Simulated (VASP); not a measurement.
# BaZnPF: formation energy of a vacancy on the Zn site, part 9 of 10

Aim: the formation energy and local structure of a vacancy on the Zn site in BaZnPF. The start is a cell from a database of measured crystal structures.

VASP 6.6.1, plane waves and PAW; the level of theory is named at each step.

So far. Step 8 (The defect cell, charge 2): The 4 first neighbours (P) lie 2.53 Å from the site in the perfect crystal and 2.49 Å on average after the relaxation (-1.3 %). Step 8 (The defect cell, charge 2): Levels at the Fermi energy are partly filled: the carrier is shared among close levels or spread over a band.

## (9) Relax the defect, with spin, charge 2

This step: PBE, spin-polarised, with small moments to start from; plane waves and PAW (Ba_sv, Zn, P, F) (VASP 6.6.1).

This cell carries charge +2, set by NELECT and balanced by a uniform background.

File INCAR:

```
SYSTEM = Ba8Zn7P8F8
PREC = Normal
ENCUT = 400
EDIFF = 1E-05
NELM = 120
ISMEAR = 0
SIGMA = 0.05
LREAL = Auto
ALGO = Fast
GGA = PE
NELECT = 258
NBANDS = 152
ISPIN = 2
MAGMOM = 0 0 0 0 0 0 0 0 0 0 0 0 0 0 0 0.6 0 0.6 0 0.6 0.6 0 0 0 0 0 0 0 0 0 0
LORBIT = 11
LWAVE = True
LCHARG = .FALSE.
NCORE = 4
LASPH = .TRUE.
IBRION = 2
NSW = 40
ISIF = 2
EDIFFG = -0.03
POTIM = 0.4
MAXMIX = 40
ISYM = 0
```

File POSCAR:

```
Ba8Zn7P8F8
1.0
    8.3788182522      0.0000000000      0.0000000000
    0.0000000000      8.3788182522      0.0000000000
    0.0000000000      0.0000000000      9.5549875554
Ba Zn P F
8 7 8 8
Direct
    0.0000030027      0.2490186163      0.6676358265
    0.9999337649      0.7504268258      0.6676950977
    0.4999418960      0.2498115931      0.6637745452
    0.4999187764      0.7495885405      0.6638727332
    0.2491395585      0.9997393372      0.3320793484
    0.2499514882      0.4997554264      0.3354107693
    0.7508985776      0.9997181013      0.3323107533
    0.7501994421      0.4997941550      0.3354497025
    0.9996515214      0.4991042975      0.0011260719
    0.5000355939      0.9998177658      0.9987857969
    0.5006565161      0.4999814561      0.9999534351
    0.2468858035      0.2454992557      0.9998931181
    0.2456379009      0.7540383655      0.9998485931
    0.7553830800      0.2437978910      0.9995431624
    0.7540298395      0.7537758612      0.9996303673
    0.2543773779      0.9996041440      0.8647822877
    0.2516943987      0.4994624910      0.8550519127
    0.7450020745      0.9989932461      0.8635648376
    0.7486017165      0.4989485155      0.8547799487
    0.0007095305      0.2536404876      0.1345438510
    0.9998190851      0.7451090865      0.1350918126
    0.5009634421      0.2511958486      0.1449321359
    0.4999267930      0.7484294388      0.1450744281
    0.0000759132      0.9997669204      0.4999669787
    0.0000615712      0.4998404154      0.5012478152
    0.4998236851      0.9997830932      0.4983286650
    0.4999924351      0.4998406037      0.4993872008
    0.2482965452      0.2483172361      0.4997184141
    0.2482109297      0.7514167158      0.4998875692
    0.7517028162      0.2483455856      0.4997157386
    0.7516150744      0.7513288835      0.4998376732
```

File KPOINTS:

```
Automatic mesh
0
Gamma
2 2 1
0 0 0
```

Potentials, in the order of the species: Ba_sv, Zn, P and F (PBE family, release 64).

Started as:

```
> mpirun -np 4 vasp_std
```

What it wrote:

```text
[... set-up lines as in an earlier step ...]
 entering main loop
       N       E                     dE             d eps       ncg     rms          rms(c)
DAV:   1     0.249694688358E+04    0.24969E+04   -0.97511E+04  2440   0.144E+03
DAV:   2     0.255774308115E+03   -0.22412E+04   -0.21412E+04  2616   0.394E+02
DAV:   3    -0.128291753013E+03   -0.38407E+03   -0.37574E+03  2680   0.177E+02
DAV:   4    -0.154158194723E+03   -0.25866E+02   -0.25688E+02  2920   0.455E+01
DAV:   5    -0.155289598307E+03   -0.11314E+01   -0.11302E+01  3696   0.861E+00BRMIX: very serious problems
 the old and the new charge density differ
 old charge density:   260.00000 new  258.00012
    0.224E+01
RMM:   6    -0.143994271015E+03    0.11295E+02   -0.54281E+01  2442   0.198E+01    0.152E+01
RMM:   7    -0.143791485692E+03    0.20279E+00   -0.11763E+01  2758   0.868E+00    0.778E+00
RMM:   8    -0.143725583382E+03    0.65902E-01   -0.26546E+00  2903   0.334E+00    0.409E+00
RMM:   9    -0.143739667371E+03   -0.14084E-01   -0.92394E-01  3018   0.274E+00    0.100E+00
RMM:  10    -0.143759724863E+03   -0.20057E-01   -0.32851E-01  3806   0.107E+00    0.589E-01
RMM:  11    -0.143767527119E+03   -0.78023E-02   -0.79018E-02  3718   0.481E-01    0.343E-01
RMM:  12    -0.143769958877E+03   -0.24318E-02   -0.30932E-02  3776   0.315E-01    0.155E-01
RMM:  13    -0.143771617723E+03   -0.16588E-02   -0.12389E-02  3933   0.178E-01    0.119E-01
RMM:  14    -0.143771957675E+03   -0.33995E-03   -0.57709E-03  3946   0.121E-01    0.409E-02
RMM:  15    -0.143772242837E+03   -0.28516E-03   -0.27980E-03  3988   0.716E-02    0.203E-02
RMM:  16    -0.143772351825E+03   -0.10899E-03   -0.12223E-03  3551   0.486E-02    0.216E-02
RMM:  17    -0.143772405290E+03   -0.53465E-04   -0.70051E-04  2982   0.316E-02    0.975E-03
WARNING in EDDRMM: call to ZHEGV failed, returncode =   6  3     76
RMM:  18    -0.143772431648E+03   -0.26357E-04   -0.32401E-04  2454   0.224E-02    0.811E-03
RMM:  19    -0.143772448747E+03   -0.17100E-04   -0.18626E-04  2166   0.173E-02    0.479E-03
RMM:  20    -0.143772457352E+03   -0.86050E-05   -0.97030E-05  1938   0.122E-02
   1 F= -.14377246E+03 E0= -.14376312E+03  d E =-.143772E+03  mag=     1.3203
 curvature:   0.00 expect dE= 0.000E+00 dE for cont linesearch  0.000E+00
 trial: gam= 0.00000 g(F)=  0.142E-02 g(S)=  0.000E+00 ort = 0.000E+00 (trialstep = 0.100E+01)
 search vector abs. value=  0.142E-02
 bond charge predicted
       N       E                     dE             d eps       ncg     rms          rms(c)
DAV:   1    -0.143773501579E+03   -0.10528E-02   -0.79003E-02  2512   0.708E-01    0.773E-02
RMM:   2    -0.143773702918E+03   -0.20134E-03   -0.26260E-03  2475   0.127E-01    0.312E-02
RMM:   3    -0.143773747396E+03   -0.44478E-04   -0.56249E-04  3036   0.530E-02    0.233E-02
RMM:   4    -0.143773749462E+03   -0.20661E-05   -0.82541E-05  2315   0.201E-02
   2 F= -.14377375E+03 E0= -.14376457E+03  d E =-.129211E-02  mag=     1.3258
[...]
3 F= -.14377560E+03 E0= -.14376678E+03  d E =-.314478E-02  mag=     1.3458
[...]
4 F= -.14377562E+03 E0= -.14376684E+03  d E =-.316488E-02  mag=     1.3501
[...]
5 F= -.14377664E+03 E0= -.14376790E+03  d E =-.102269E-02  mag=     1.3536
 ZBRENT: can't locate minimum, use default step
 trial-energy change:   -0.001023  1 .order   -0.001020   -0.001108   -0.000932
 step:   6.7428(harm= 10.5834)  dis= 0.01162  next Energy=  -143.779102 (dE=-0.348E-02)
 bond charge predicted
       N       E                     dE             d eps       ncg     rms          rms(c)
DAV:   1    -0.143774900881E+03    0.17403E-02   -0.31878E+00  2528   0.469E+00    0.271E-01
RMM:   2    -0.143778187191E+03   -0.32863E-02   -0.33658E-02  2486   0.494E-01    0.156E-01
RMM:   3    -0.143778536397E+03   -0.34921E-03   -0.49354E-03  3019   0.174E-01    0.826E-02
RMM:   4    -0.143778601382E+03   -0.64986E-04   -0.81423E-04  3559   0.584E-02    0.764E-02
RMM:   5    -0.143778624308E+03   -0.22926E-04   -0.14896E-04  2850   0.231E-02    0.748E-02
RMM:   6    -0.143778616919E+03    0.73899E-05   -0.49658E-05  1939   0.126E-02
   6 F= -.14377862E+03 E0= -.14376989E+03  d E =-.299469E-02  mag=     1.3562
 curvature:  -6.57 expect dE=-0.165E-02 dE for cont linesearch -0.350E-03
 trial: gam=-0.02837 g(F)=  0.251E-03 g(S)=  0.000E+00 ort = 0.231E-03 (trialstep = 0.270E+01)
 search vector abs. value=  0.238E-03
 reached required accuracy - stopping structural energy minimisation
 writing wavefunctions
```

Wall time 3.5 min (4 MPI ranks of Intel Xeon Platinum 8488C (Sapphire Rapids), shared host); peak memory 0.99 GiB; 14 min of CPU time.

OUTCAR, selected parts (step 9):

```text
NELECT = 258

 ion  position               nearest neighbor table
   1  0.000  0.249  0.668-  28 2.63  30 2.63  24 2.63  25 2.64  19 3.47  17 3.47  16 3.53  18 3.53
                            14 3.78  12 3.79   9 3.81   2 4.18   3 4.19   3 4.19   2 4.20   8 4.34
   2  1.000  0.750  0.668-  29 2.63  31 2.63  24 2.63  25 2.63  19 3.47  17 3.48  18 3.52  16 3.53
                            15 3.78  13 3.78   9 3.82   1 4.18   4 4.19   4 4.19   1 4.20   8 4.34
   3  0.500  0.250  0.664-  27 2.62  26 2.62  28 2.63  30 2.63  19 3.47  17 3.47  18 3.50  16 3.51
                            10 3.83  11 3.84  12 3.85  14 3.86   4 4.19   1 4.19   1 4.19   4 4.19
   4  0.500  0.750  0.664-  27 2.62  26 2.63  29 2.63  31 2.63  17 3.47  19 3.48  18 3.50  16 3.51
                            10 3.83  11 3.83  15 3.85  13 3.85   3 4.19   2 4.19   2 4.19   3 4.19
   5  0.249  1.000  0.332-  29 2.63  28 2.63  24 2.63  26 2.63  23 3.47  22 3.48  20 3.52  21 3.53
                            12 3.78  13 3.78  10 3.82   7 4.17   6 4.19   6 4.19   7 4.20   3 4.34
   6  0.250  0.500  0.335-  27 2.62  25 2.63  28 2.63  29 2.63  23 3.47  22 3.47  21 3.50  20 3.51
                             9 3.82  11 3.83  12 3.85  13 3.85   8 4.19   5 4.19   5 4.19   8 4.19
   7  0.751  1.000  0.332-  31 2.63  30 2.63  24 2.63  26 2.63  22 3.47  23 3.47  21 3.53  20 3.53
                            14 3.78  15 3.79  10 3.82   5 4.17   8 4.19   8 4.19   5 4.20   3 4.34
   8  0.750  0.500  0.335-  27 2.62  25 2.63  30 2.63  31 2.63  22 3.47  23 3.47  21 3.50  20 3.51
                             9 3.82  11 3.83  15 3.85  14 3.86   6 4.19   7 4.19   7 4.19   6 4.19
   9  1.000  0.499  0.001-  20 2.42  21 2.43  19 2.53  17 2.53  14 2.96  15 2.96  12 2.97  13 2.97
                             1 3.81   8 3.82   2 3.82   6 3.82
  10  0.500  1.000  0.999-  16 2.42  18 2.43  22 2.53  23 2.53  12 2.96  14 2.96  15 2.96  13 2.96
                             5 3.82   7 3.82   3 3.83   4 3.83
  11  0.501  0.500  1.000-  19 2.50  23 2.50  22 2.50  17 2.50  15 3.00  12 3.01  13 3.02  14 3.03
                             8 3.83   4 3.83   6 3.83   3 3.84
  12  0.247  0.245  1.000-  20 2.43  16 2.43  17 2.54  22 2.54  10 2.96   9 2.97  11 3.01   5 3.78
                             1 3.79   3 3.85   6 3.85
  13  0.246  0.754  1.000-  16 2.43  21 2.43  17 2.54  23 2.54  10 2.96   9 2.97  11 3.02   2 3.78
[...]
16  0.254  1.000  0.865-  10 2.42  13 2.43  12 2.43   4 3.51   3 3.51   2 3.53   1 3.53
  17  0.252  0.499  0.855-  11 2.50   9 2.53  12 2.54  13 2.54   3 3.47   4 3.47   1 3.47   2 3.48

 E-fermi :   2.4948

 spin component 1
 k-point     1 :       0.0000    0.0000    0.0000
  band No.  band energies     occupation
    ...
    125       1.9084      1.00000
    126       1.9416      1.00000
    127       2.1046      1.00000
    128       2.1066      1.00000
    129       2.3373      1.00000
    130       2.7709      0.00000
    131       2.7710      0.00000
    132       3.6269      0.00000
    133       4.5745      0.00000
    134       4.8753      0.00000
    ...

 k-point     2 :       0.5000    0.0000    0.0000
  band No.  band energies     occupation
    ...
    125       1.6048      1.00000
    126       1.6096      1.00000
    127       1.8944      1.00000
    128       2.3589      0.99994
    129       2.4061      0.99395
    130       2.5075      0.35991
    131       2.6504      0.00001
    132       4.3697      0.00000
    133       4.7850      0.00000
    134       5.5058      0.00000
    ...

  Total      -21.0634614    -21.0932353    -19.0462921     -0.0028934     -0.0146460      0.0137008
  in kB      -50.3088810    -50.3799944    -45.4909867     -0.0069107     -0.0349812      0.0327235
  external PRESSURE =     -48.7266207 kB  Pullay stress =       0.0000000 kB

 POSITION                                       TOTAL-FORCE (eV/Angst)
 -----------------------------------------------------------------------------------
      0.00067      2.07987      6.38654        -0.000085      0.007546     -0.001277
      0.00005      6.29406      6.38719         0.000279     -0.011091     -0.001871
      4.18949      2.08429      6.33926         0.000508      0.012452      0.005462
      4.18879      6.28969      6.33949         0.002434     -0.015692      0.003288
      2.08188      8.37630      3.16445         0.009381     -0.000125      0.001753
      2.08582      4.18716      3.20925         0.015635     -0.000902     -0.001320
      6.29708      8.37605      3.16617        -0.008325     -0.001216      0.001674
      6.29408      4.18664      3.20984        -0.015830      0.000688     -0.001092
      8.37793      4.18346      0.02542         0.000748      0.009656      0.017903
      4.18980      8.37567      9.52432         0.002931      0.001656     -0.017311
      4.19316      4.18674      9.55387        -0.001244     -0.000198     -0.001644
      2.05548      2.04948      9.55404        -0.014469     -0.018924     -0.003843
      2.05116      6.32506      9.55371        -0.015010      0.012673     -0.000215
      6.33473      2.03897      9.55105         0.008669     -0.009227      0.001092
      6.32834      6.32451      9.55336         0.010562      0.008239     -0.003776
      2.13102      8.37575      8.24222        -0.009359      0.003474      0.005633
      2.10608      4.18686      8.17869        -0.015747     -0.001785      0.018809
      6.24723      8.37084      8.23689         0.005967      0.011033      0.012105
      6.27458      4.18315      8.17744         0.016220     -0.001429      0.013740
      0.00336      2.12591      1.30991        -0.000705     -0.001037     -0.005676
      8.37762      6.24562      1.30860         0.008534     -0.000686     -0.009751
      4.19564      2.10099      1.37230        -0.006485     -0.006932     -0.011862
      4.18961      6.27342      1.37476         0.000741      0.006315     -0.018238
      0.00039      8.37614      4.77706         0.000733     -0.000609     -0.002281
[...]
-----------------------------------------------------------------------------------
    total drift:                                0.005489      0.001058     -0.007096

  FREE ENERGIE OF THE ION-ELECTRON SYSTEM (eV)
  ---------------------------------------------------
  free  energy   TOTEN  =      -143.7786169186 eV

  energy  without entropy=     -143.7611535258  energy(sigma->0) =     -143.76988522

 magnetization (x)
# of ion       s       p       d       tot
------------------------------------------
    1        0.000   0.001   0.001   0.002
    2        0.000   0.001   0.001   0.002
    3        0.001   0.003   0.005   0.008
    4        0.001   0.003   0.005   0.008
    5        0.000   0.001   0.001   0.002
    6        0.001   0.003   0.005   0.008
    7        0.000   0.001   0.001   0.002
    8        0.001   0.003   0.005   0.008
    9       -0.003  -0.002   0.010   0.004
   10       -0.003  -0.002   0.010   0.004
   11       -0.001   0.000   0.005   0.004
   12       -0.004   0.000   0.010   0.006
   13       -0.004   0.000   0.010   0.006
   14       -0.004   0.000   0.010   0.006
   15       -0.004   0.000   0.010   0.006
   16        0.004   0.103   0.000   0.107
   17        0.001   0.030   0.000   0.031
   18        0.004   0.102   0.000   0.106
   19        0.001   0.030   0.000   0.031
   20        0.004   0.102   0.000   0.106
   21        0.004   0.103   0.000   0.107
   22        0.001   0.030   0.000   0.031
   23        0.001   0.030   0.000   0.031
[...]
--------------------------------------------------
tot          0.001   0.559   0.089   0.648

[... 6 parts as in an earlier step ...]

[... 9 further parts left out ...]
```

Relaxation path:

```tsv
step	energy less that of the first step (eV)	largest force (eV/Å)
1	0.0000	0.0858
2	-0.0013	0.0657
3	-0.0031	0.0387
4	-0.0032	0.0393
5	-0.0042	0.0328
6	-0.0062	0.0246
```

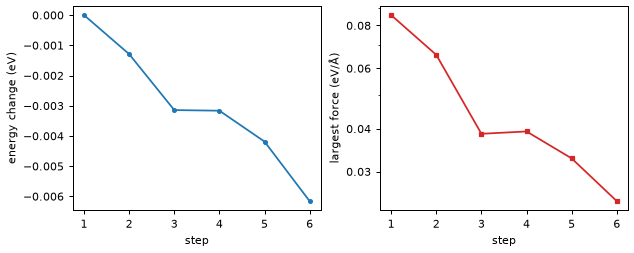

Energy and largest force along the relaxation.

The atoms that moved most (Å):

```tsv
atom	dx	dy	dz	length
P20	-0.003	0.001	0.024	0.024
P16	0.000	0.000	-0.021	0.021
Zn10	0.000	-0.002	-0.019	0.019
P21	0.000	0.002	0.018	0.018
P18	0.005	0.000	-0.014	0.015
Zn12	-0.013	-0.008	0.000	0.015
Zn9	0.002	0.002	0.015	0.015
Zn15	0.010	0.009	0.002	0.014
```

The relaxed structure:

```xyz
31
Lattice="8.3788 0.0000 0.0000 0.0000 8.3788 0.0000 0.0000 0.0000 9.5550" Properties=species:S:1:pos:R:3 pbc="T T T"
Ba    0.0007    2.0799    6.3865
Ba    8.3789    6.2941    6.3872
Ba    4.1895    2.0843    6.3393
Ba    4.1888    6.2897    6.3395
Ba    2.0819    8.3763    3.1645
Ba    2.0858    4.1872    3.2093
Ba    6.2971    8.3761    3.1662
Ba    6.2941    4.1866    3.2098
Zn    8.3779    4.1835    0.0254
Zn    4.1898    8.3757    9.5243
Zn    4.1932    4.1867    9.5539
Zn    2.0555    2.0495    9.5540
Zn    2.0512    6.3251    9.5537
Zn    6.3347    2.0390    9.5510
Zn    6.3283    6.3245    9.5534
P     2.1310    8.3757    8.2422
P     2.1061    4.1869    8.1787
P     6.2472    8.3708    8.2369
P     6.2746    4.1831    8.1774
P     0.0034    2.1259    1.3099
P     8.3776    6.2456    1.3086
P     4.1956    2.1010    1.3723
P     4.1896    6.2734    1.3748
F     0.0004    8.3761    4.7771
F     0.0004    4.1872    4.8029
F     4.1888    8.3767    4.7485
F     4.1893    4.1869    4.7734
F     2.0812    2.0801    4.7747
F     2.0810    6.2945    4.7752
F     6.2978    2.0801    4.7756
F     6.2972    6.2940    4.7760
```

This step gave:

* electronic cycles: 44
* free energy (TOTEN): -143.7786 eV
* energy at zero smearing: -143.7699 eV
* Fermi energy: 2.495 eV
* moment of the cell, from the last line of the log: 1.36 μB

Spin moment in the PAW sphere by element, in μB:

```tsv
element	atoms	mean	spread (r.m.s.)	least	largest
Ba	8	0.005	0.003	0.002	0.008
Zn	7	0.005	0.001	0.004	0.006
P	8	0.069	0.038	0.031	0.107
F	8	0.002	0.001	0.001	0.004
```

The atoms nearest the centre:

```tsv
atom	distance (Å)	spin moment in the PAW sphere (μB)
P20	2.50	0.106
P21	2.50	0.107
P16	2.50	0.107
P18	2.51	0.106
Zn14	2.89	0.006
Zn15	2.90	0.006
Zn13	2.90	0.006
Zn12	2.90	0.006
Ba5	3.79	0.002
Ba7	3.79	0.002
Ba1	3.79	0.002
Ba2	3.79	0.002
Zn9	4.18	0.004
Zn10	4.19	0.004
```

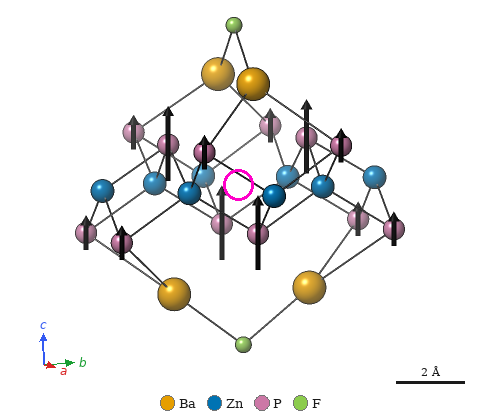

Spin moment in the PAW sphere as arrows, the longest 0.107 μB. Up and down stand for the sign. Atoms within 5 Å of the centre. A ring marks the centre wherever it is empty. Arrows give size and sign along the axis of quantisation, drawn up and down the page. Each arrow also spans its atom, so small moments look longer than they are.

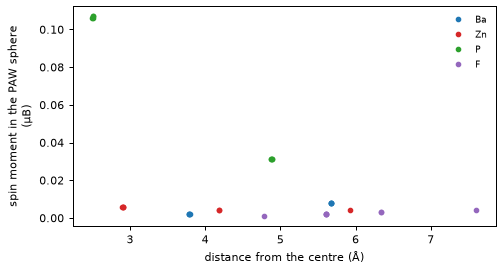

Spin moment in the PAW sphere against distance from the centre.

The run ended after 6 ionic steps, 0.006 eV below its first step, once the forces on the free atoms met EDIFFG = -0.03.

The 4 first neighbours (P) lie 2.53 Å from the site in the perfect crystal and 2.50 Å on average after the relaxation (-0.9 %).

Levels at the Fermi energy are partly filled: the carrier is shared among close levels or spread over a band.

[end of part 9 of 10]

[Lines on the potential files, build, host, timing and source positions are cut from VASP's logs without a mark.]

[Logs are printed without paths, hosts, clocks, repeated set-up lines and the standing remarks that a program may print on its own settings, such as how far it seeks lower states.]

[Hosts, paths, dates, database ids (printed as entryN), source tags and the programs' standing remarks are cut or masked in the printed files.]

[Runs that stopped without an error message from VASP are left out.]

[In band tables of VASP the shares of atoms and orbitals are scaled to a sum of 1 inside the atoms' spheres.]
